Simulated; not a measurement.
# Dopants and impurities in SrO

Foreign atoms in SrO (Fm3̄m): Ga on a Sr site (Ga_Sr); Al on a Sr site (Al_Sr); Sn on a Sr site (Sn_Sr); In on a Sr site (In_Sr); Ni on a Sr site (Ni_Sr); Cu on a Sr site (Cu_Sr). All were run with r²SCAN. Each line is the lowest formation energy of one defect, its slope the charge, its dots the transition levels. Chemical potentials are those of the pure elements.

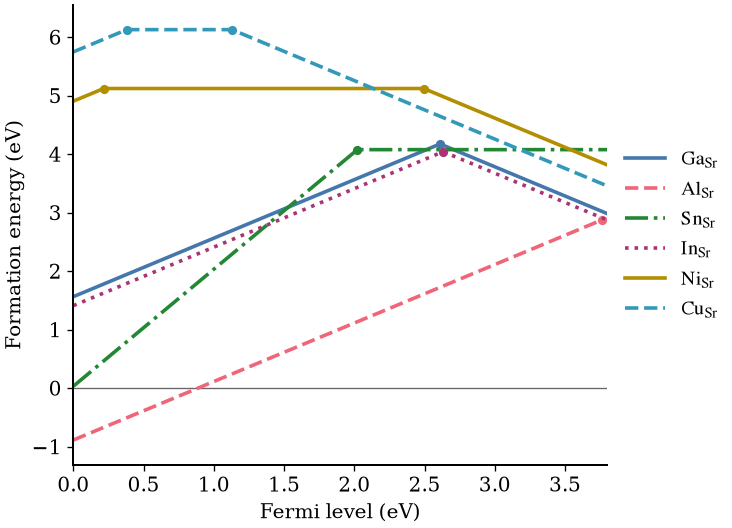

Al_Sr is a donor with its level in the gap, 0.03 eV below the conduction edge. Ga_Sr, In_Sr and Cu_Sr can act either way, depending on the Fermi level.

| defect | charge states | transition levels above the valence edge (eV) |
| --- | --- | --- |
| Ga_Sr | +1 to −1 | +1/−1 at 2.61 |
| Al_Sr | +1 to −1 | +1/0 at 3.77 |
| Sn_Sr | +2 to 0 | +2/0 at 2.02 |
| In_Sr | +1 to −1 | +1/−1 at 2.63 |
| Ni_Sr | +1 to −1 | +1/0 at 0.22 and 0/−1 at 2.49 |
| Cu_Sr | +1 to −1 | +1/0 at 0.38 and 0/−1 at 1.13 |

Charged states carry finite-size corrections of up to 0.47 eV. Levels within about 0.2 eV of a band edge can't be told from shallow ones in a cell of 54 atoms. The gap is 3.80 eV in r²SCAN, as a rule still less than the measured one. Compounds of the foreign elements can set lower chemical potentials, which raises each defect's energy by an amount of its own and leaves its levels alone; so compare slopes and levels rather than heights.

Values given without a source come from calculations.

Wall times in the study that this comes from, which may hold more runs than are used here, on shared hosts:

| run | level | formula | atoms | charge | k-mesh | cutoff | hardware | runs | wall time |
| --- | --- | --- | --- | --- | --- | --- | --- | --- | --- |
| relaxation of atoms | r2SCAN | various | 54 | -1 to +2 | 1×1×1 | 500 eV | 4 threads of Arm Neoverse V1 | 9 | 2.4 to 7.5 min each |
| relaxation of atoms | r2SCAN, spin-polarised | various | 54 | -1 to +1 | 1×1×1 | 500 eV | 4 threads of Arm Neoverse V1 | 10 | 7.1 to 27 min each |
| SCF | r2SCAN | SrO | various | 0 | 1×1×1 to 2×2×2 | 500 eV | 4 threads of Arm Neoverse V1 | 10 | 19 to 37 s each |
| SCF and bands | r2SCAN | SrO | 2 | 0 | 9×9×9 | 500 eV | 4 threads of Arm Neoverse V1 | 10 | 1.4 to 1.5 s each |
| SCF, from a saved state | r2SCAN | various | 54 | -1 to +2 | 2×2×2 | 500 eV | 4 threads of Arm Neoverse V1 | 15 | 2 to 3.7 min each |
| SCF, from a saved state | r2SCAN, spin-polarised | Sr26GaO27; Sr26AlO27; Sr26CuO27 | 54 | 0 | 2×2×2 | 500 eV | 4 threads of Arm Neoverse V1 | 7 | 6.2 to 37 min each |
| SCF and fields at the nuclei, from a saved state | r2SCAN, spin-polarised | various | 54 | -1 to +1 | 2×2×2 | 500 eV | 4 threads of Arm Neoverse V1 | 10 | 4.9 to 6.6 min each |
| place-levels (post-processing) | r2SCAN | various | 54 | 0 | – | – | 4 threads of Arm Neoverse V1 | 5 | 0.39 to 0.66 s each |
| relaxation of atoms | r2SCAN | Sr26InO27 | 54 | -1 to +1 | 1×1×1 | 500 eV | 4 threads of Intel Xeon Platinum 8259CL at 2.50GHz (Skylake/Cascade Lake) | 2 | 2.2 to 2.5 min each |
| relaxation of atoms | r2SCAN, spin-polarised | Sr26InO27 | 54 | 0 | 1×1×1 | 500 eV | 4 threads of Intel Xeon Platinum 8259CL at 2.50GHz (Skylake/Cascade Lake) | 1 | 13 min |
| SCF | r2SCAN | SrO | 54 | 0 | 1×1×1 to 2×2×2 | 500 eV | 4 threads of Intel Xeon Platinum 8259CL at 2.50GHz (Skylake/Cascade Lake) | 2 | 20 to 41 s each |
| SCF and bands | r2SCAN | SrO | 2 | 0 | 9×9×9 | 500 eV | 4 threads of Intel Xeon Platinum 8259CL at 2.50GHz (Skylake/Cascade Lake) | 2 | 1.8 to 2 s each |
| SCF, from a saved state | r2SCAN | Sr26InO27 | 54 | -1 to +1 | 2×2×2 | 500 eV | 4 threads of Intel Xeon Platinum 8259CL at 2.50GHz (Skylake/Cascade Lake) | 2 | 2.2 to 2.3 min each |
| SCF, from a saved state | r2SCAN, spin-polarised | Sr26InO27 | 54 | 0 | 2×2×2 | 500 eV | 4 threads of Intel Xeon Platinum 8259CL at 2.50GHz (Skylake/Cascade Lake) | 2 | 5.7 to 6.9 min each |
| SCF and fields at the nuclei, from a saved state | r2SCAN, spin-polarised | Sr26InO27 | 54 | 0 | 2×2×2 | 500 eV | 4 threads of Intel Xeon Platinum 8259CL at 2.50GHz (Skylake/Cascade Lake) | 1 | 5.9 min |
| place-levels (post-processing) | r2SCAN | Sr26InO27 | 54 | 0 | – | – | 4 threads of Intel Xeon Platinum 8259CL at 2.50GHz (Skylake/Cascade Lake) | 1 | 0.58 s |

Each time is that of one step. Some steps read the files of earlier runs, which need not all be listed here.
